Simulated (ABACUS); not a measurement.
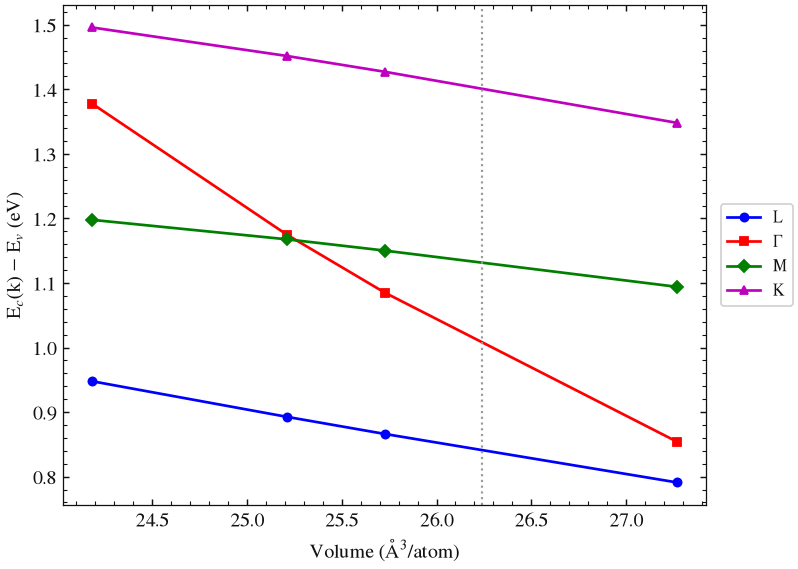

Lowest conduction level at each named k point, counted from the valence-band top at Γ. One run is left out (dotted line).

System: CdI2-type SnSe2, space group P-3m1, 3 atoms in the cell. The cell is scaled at fixed shape and fractional positions. At 25.73 Å³/atom, a = 3.811 Å, c = 6.136 Å (hexagonal axes). ABACUS 3.10.1; PBE, GBRV ultrasoft 1.5 PBE, no spin polarisation, no spin-orbit coupling, 6×6×4 k mesh, 544 eV cutoff.

```
       volume  L (eV)  Γ (eV)  M (eV)  K (eV)
24.18 Å³/atom    0.95    1.38    1.20    1.50
25.21 Å³/atom    0.89    1.17    1.17    1.45
25.73 Å³/atom    0.87    1.09    1.15    1.43
27.27 Å³/atom    0.79    0.85    1.09    1.35
```

**What does the missing run, at 26.24 Å³/atom, give?**

Fits through the other points against the logarithm of the volume give 0.84 eV at L (a straight line), 1.00 eV at Γ (a parabola), 1.13 eV at M (a straight line) and 1.40 eV at K (a straight line). The run itself gives 0.84, 1.00, 1.13 and 1.40 eV, within 0.01 eV of the estimates.

**What are the deformation potentials dE/d ln V?**

Straight lines against ln V have slopes of −1.3 eV at L, −4.4 eV at Γ, −0.9 eV at M and −1.2 eV at K.

The smallest gap over all k points computed is 0.85, 0.82, 0.81, 0.79 and 0.76 eV in turn; it lies up to 0.10 eV under the lowest value plotted. Spin-orbit coupling is left out, which matters for Sn and Se. LDA, GGA and most meta-GGA functionals understate gaps. This functional lacks dispersion, which binds the layers, so the pressure across them comes out too large.

Wall times with 3 atoms in the input: PBE band structure, 16 s; PBE equation of state (4 runs), 16 to 18 s each. They ran on 4 MPI ranks of AMD EPYC 9R45 (Zen 5). This isn't a like-for-like benchmark. The hosts were shared with other jobs.
